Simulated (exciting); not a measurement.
# Electron–core-hole interaction in the Sr L₃ spectrum of Sr2SnO4, part 2 of 2

Aim: the Sr L₃ absorption edge of Sr2SnO4 with the electron–hole interaction treated explicitly, and what each term of the kernel does.

exciting sodium; X-ray absorption, core-level Bethe-Salpeter equation, exchange and statically screened direct term, Tamm-Dancoff, all-electron LAPW+lo LDA.

So far. Step 6 (Exchange alone): Maxima (height): 5.0 eV (0.47), 15.0 eV (0.13) and 19.2 eV (0.16). The spectrum is that of the independent-particle run within 1 %. Step 7 (Direct term alone): Maxima (height): -0.8 eV (1.00). The spectrum is that of the singlet run within 1 %.

The database entry behind the starting cell differs from later determinations by our own check (about 0.5 % short), so it need not match the best structure at ambient conditions.

## Step 9: Local-field cutoff

Changed against the first singlet run: cutoff of the screened term (bohr⁻¹) from 3 to 1.5 and cutoff of the exchange term (bohr⁻¹) from 2 to 1.5.

input.xml

```
<input>
  <title>Sr2SnO4</title>
  <structure speciespath="." autormt="false" epslat="1.0e-5">
    <crystal>
      <basevect>-3.8144121819 3.8144121819 11.8391341686</basevect>
      <basevect>3.8144121819 -3.8144121819 11.8391341686</basevect>
      <basevect>3.8144121819 3.8144121819 -11.8391341686</basevect>
    </crystal>
    <species speciesfile="Sn.xml" rmt="2.037">
      <atom coord="0.0000000000 0.0000000000 0.0000000000"/>
    </species>
    <species speciesfile="Sr.xml" rmt="2.241">
      <atom coord="0.6470000000 0.6470000000 0.0000000000"/>
      <atom coord="0.3530000000 0.3530000000 0.0000000000"/>
    </species>
    <species speciesfile="O.xml" rmt="1.477">
      <atom coord="0.5000000000 0.0000000000 0.5000000000"/>
      <atom coord="0.0000000000 0.5000000000 0.5000000000"/>
      <atom coord="0.8470000000 0.8470000000 0.0000000000"/>
      <atom coord="0.1530000000 0.1530000000 0.0000000000"/>
    </species>
  </structure>
  <groundstate do="skip" xctype="LDA_PW" ngridk="3 3 5" rgkmax="6.5" gmaxvr="14" nempty="8" swidth="0.001" maxscl="100" epsengy="1e-5"/>
  <xs xstype="BSE" ngridk="3 3 3" ngridq="3 3 3" vkloff="0.097 0.273 0.493" rgkmax="6.5" nempty="49" gqmax="1.5" lmaxapwwf="5" lmaxemat="3" broad="0.02536" tevout="true">
    <energywindow intv="68.958 70.575" points="439"/>
    <screening screentype="full" nempty="75"/>
    <BSE xas="true" xasspecies="2" xasatom="1" xasedge="L3" bsetype="singlet" nstlxas="1 45"/>
    <qpointset>
      <qpoint>0 0 0</qpoint>
    </qpointset>
    <plan>
      <doonly task="xsgeneigvec"/>
      <doonly task="screen"/>
      <doonly task="scrcoulint"/>
      <doonly task="exccoulint"/>
    </plan>
  </xs>
</input>
```

Launch:

```sh
$ OMP_NUM_THREADS=1 mpirun -n 2 exciting
```

Numbers of over 12 decimals in the logs are rounded to 6 here.

What it wrote:

```text
| EXCITING SODIUM started for task xsgeneigvec ( 301)                          =
One-shot GS runs for BSE calculations
One-shot GS runs for k+qmt/2 grids
Info(xsgeneigvec): Generating eigenvectors for Q-point      1
Info(xsgeneigvec): Generation of eigenvectors finished
| EXCITING SODIUM started for task screen ( 430)                               =
Info(screenlauncher): Calculating screening for unshifted q-grid.
Info(screenlauncher): Number of q points:       6
Info(screenlauncher): lowest (partially)  unoccupied state:     33
Info(screenlauncher): highest (partially) occupied state  :     32
Info(screenlauncher): number of occupied states considered:   32
Info(screenlauncher): number of unoccupied states considered:   76
Info(screenlauncher): Starting loop over q-points
```

It took 6.2 min on 2 MPI ranks of Arm Neoverse V1, shared host.

The run was cut off at its time limit.

## Step 10: Coarser mesh

Changed against the first singlet run: k mesh from 3×3×3 to 2×2×2.

input.xml, as its differences from that of step 9:

```diff
@@ -23,3 +23,3 @@
   <groundstate do="skip" xctype="LDA_PW" ngridk="3 3 5" rgkmax="6.5" gmaxvr="14" nempty="8" swidth="0.001" maxscl="100" epsengy="1e-5"/>
-  <xs xstype="BSE" ngridk="3 3 3" ngridq="3 3 3" vkloff="0.097 0.273 0.493" rgkmax="6.5" nempty="49" gqmax="1.5" lmaxapwwf="5" lmaxemat="3" broad="0.02536" tevout="true">
+  <xs xstype="BSE" ngridk="2 2 2" ngridq="2 2 2" vkloff="0.097 0.273 0.493" rgkmax="6.5" nempty="49" gqmax="3" lmaxapwwf="5" lmaxemat="3" broad="0.02536" tevout="true">
     <energywindow intv="68.958 70.575" points="439"/>
@@ -32,5 +32,7 @@
       <doonly task="xsgeneigvec"/>
+      <doonly task="writepmatxs"/>
+      <doonly task="scrgeneigvec"/>
+      <doonly task="scrwritepmat"/>
       <doonly task="screen"/>
       <doonly task="scrcoulint"/>
-      <doonly task="exccoulint"/>
     </plan>
```

Launch:

```sh
$ OMP_NUM_THREADS=1 mpirun -n 2 exciting
```

What it wrote:

```text
| EXCITING SODIUM started for task xsgeneigvec ( 301)                          =
```

Elapsed: 6 s, on 2 MPI ranks.

The run was cut off at its time limit.

## Step 11: From independent particles to the full kernel

```
      level  curve passes 0.15 (eV)  highest maximum (eV)  its height
         IP                     2.2                   5.0        0.47
        RPA                     2.2                   5.0        0.47
direct only                    -2.6                  -0.8        1.00
    singlet                    -2.6                  -0.8        1.00
```

```
E (eV)    IP   RPA  direct only  singlet
  -6.0  0.01  0.01         0.02     0.02
  -5.0  0.01  0.01         0.03     0.03
  -4.0  0.01  0.01         0.06     0.05
  -3.0  0.01  0.01         0.11     0.11
  -2.0  0.01  0.01         0.29     0.29
  -1.0  0.02  0.02         0.93     0.93
   0.0  0.03  0.03         0.66     0.66
   1.0  0.06  0.06         0.31     0.31
   2.0  0.14  0.14         0.25     0.25
   3.0  0.20  0.20         0.16     0.16
   4.0  0.38  0.37         0.13     0.13
   5.0  0.47  0.47         0.10     0.10
   6.0  0.44  0.44         0.08     0.08
   7.0  0.27  0.27         0.07     0.07
   8.0  0.18  0.18         0.07     0.07
   9.0  0.15  0.15         0.08     0.08
  10.0  0.14  0.14         0.08     0.08
  11.0  0.13  0.13         0.08     0.08
  12.0  0.13  0.13         0.08     0.08
  13.0  0.12  0.12         0.09     0.09
  14.0  0.13  0.13         0.09     0.09
  15.0  0.13  0.13         0.09     0.09
  16.0  0.13  0.13         0.09     0.09
  17.0  0.12  0.12         0.10     0.10
  18.0  0.13  0.13         0.11     0.11
  19.0  0.16  0.16         0.09     0.09
  20.0  0.16  0.16         0.08     0.08
  21.0  0.15  0.15         0.08     0.08
```

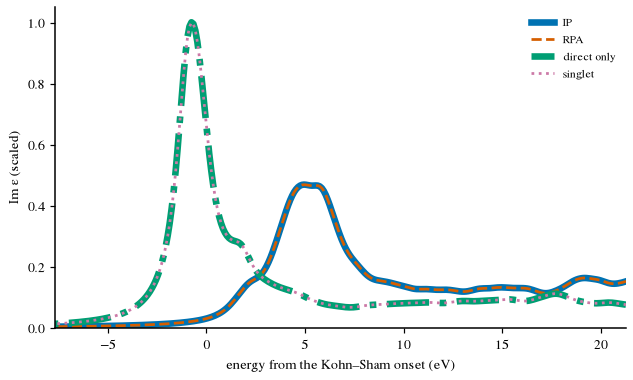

The spectrum at each level.

## Step 12: Results

| Property | Result |
| --- | --- |
| absorber and edge | Sr L₃, atom 2 |
| surroundings | 1 O at 2.51 Å, 4 O at 2.73 Å and 4 O at 2.86 Å (9-fold, site symmetry 4mm) |
| first bright state | -1.10 eV from the Kohn–Sham onset, on this mesh |
| highest maximum | -0.8 eV |
| cost of the BSE run | 46 min on 2 MPI ranks of Arm Neoverse V1, shared host; the last task ran on as many threads |

What this shows: Is a core exciton bound? Yes on this mesh: the first bright state (over 5 % of the brightest) lies at -1.10 eV from the Kohn–Sham onset and at -1.75 eV from the lowest bare transition of its own mesh. Changing the half width (eV) from 0.69 to 2.07 alters the spectrum by 45 % r.m.s. Exchange alone changes the independent-particle spectrum by 0.1 % r.m.s. Leaving exchange out of the full kernel changes the spectrum by 0.2 % r.m.s. With 27 k points the binding energies are rough, and fine structure above the first lines is partly noise of the mesh. The kernel cutoff is low for a compact core orbital, so the effect of exchange is a lower bound. The zero comes from the unshifted 3×3×5 ground-state mesh; it is exact only where the band minimum lies on that mesh. The conduction states carry no spin here, so the exchange coupling to the spinor core hole is only partly held. This core level is treated alone, with no coupling to its spin–orbit partner. The Kohn–Sham onset, 1888 eV, is no photon energy (tabulated edge of the element: 1940 eV): the scale needs a rigid shift. Bands and screening come from semilocal DFT, whose small gap overscreens. Vibrations and energy-dependent lifetimes are left out. The structure is a published determination, not relaxed.

[Banner, clock and machine lines of the logs are left out without a mark of their own.]

[Logs are printed without paths, hosts, clocks, repeated set-up lines and the standing remarks that a program may print on its own settings, such as how far it seeks lower states.]

[Hosts, paths, dates, database ids (printed as entryN), source tags and the programs' standing remarks are cut or masked in the printed files.]
